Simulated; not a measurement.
Input of the run:

```
crystal:
  lattice:
    - [4.5971198945, 0.0, 0.0]
    - [-2.2985599472, 3.9812226129, 0.0]
    - [0.0, 0.0, 5.3919653045]
  atoms:
    - { symbol: Ba, position: [0.3333333333, 0.6666666667, -0.0002322293] }
    - { symbol: Ga, position: [0.0, 0.0, 0.587127356] }
    - { symbol: Sn, position: [0.6666666667, 0.3333333333, 0.4579025467] }
    - { symbol: H, position: [0.0, 0.0, 0.9115023267] }
basis:
  ecutwfc: 420
kpoints:
  mp_grid: { grid: [12, 12, 8] }
  band_path:
    path:
      - [[0.0, 0.0, 0.0], [0.5, 0.0, 0.0], [0.33333333, 0.33333333, 0.0], [0.0, 0.0, 0.0], [0.0, 0.0, 0.5], [0.5, 0.0, 0.5], [0.33333333, 0.33333333, 0.5], [0.0, 0.0, 0.5]]
      - [[0.5, 0.0, 0.5], [0.5, 0.0, 0.0]]
      - [[0.33333333, 0.33333333, 0.5], [0.33333333, 0.33333333, 0.0]]
    npoints: 14
hamiltonian:
  xc: pbe
scf:
  occupations: { method: gaussian, width: 0.01 }
  n_extra_bands: 10
output:
  forces: true
  stress: true
  eigenvalues: true
  populations: true
  dos: { projected: true, de: 0.02, nscf_kmesh: { grid: [18, 18, 12] } }
  bader: true
  write_density: true
  write_potential: true
  elf: true
  volumetric_format: npy
```

Command:
```bash
dft run input.yaml --threads 1 --pin off --max-ram 2560MiB --backend cpu --events-out ev --progress --plain --runs-dir out
```

What does the calculation give for the electronic structure? The path is Γ–M–K–Γ–A–L–H–A|L–M|H–K.

The bands leave a gap. The gap along this path is 0.10 eV and direct: both edges lie at A. Two bands meet at the valence-band top at A: it is doubly degenerate (spin aside). The top valence band spans 1.2 eV and the lowest conduction band 2.7 eV. The direct gaps are 2.67 eV at L, 1.06 eV at Γ and 0.10 eV at A.

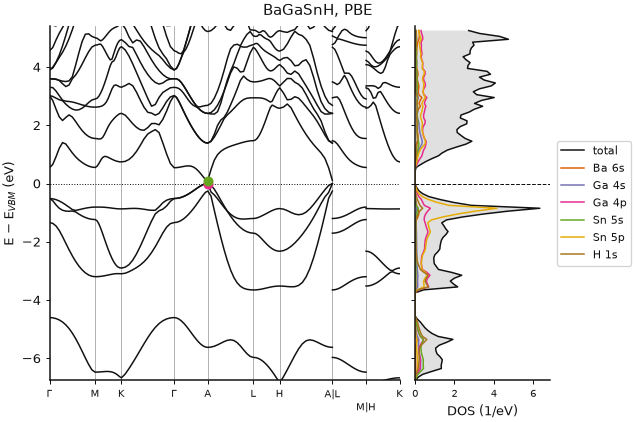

Band structure and density of states. Energies are counted from the top of the valence band. The partial curves are projected on Löwdin-orthogonalised atomic shells; they sum to less than the total at higher energies, where shells without a projector contribute.

Cost: the PBE single point behind this (4 atoms in its input) took 3.6 min of wall time on one thread of Arm Neoverse V1, with a peak memory of 0.87 GiB. The host was shared with other jobs. The program was a development build.
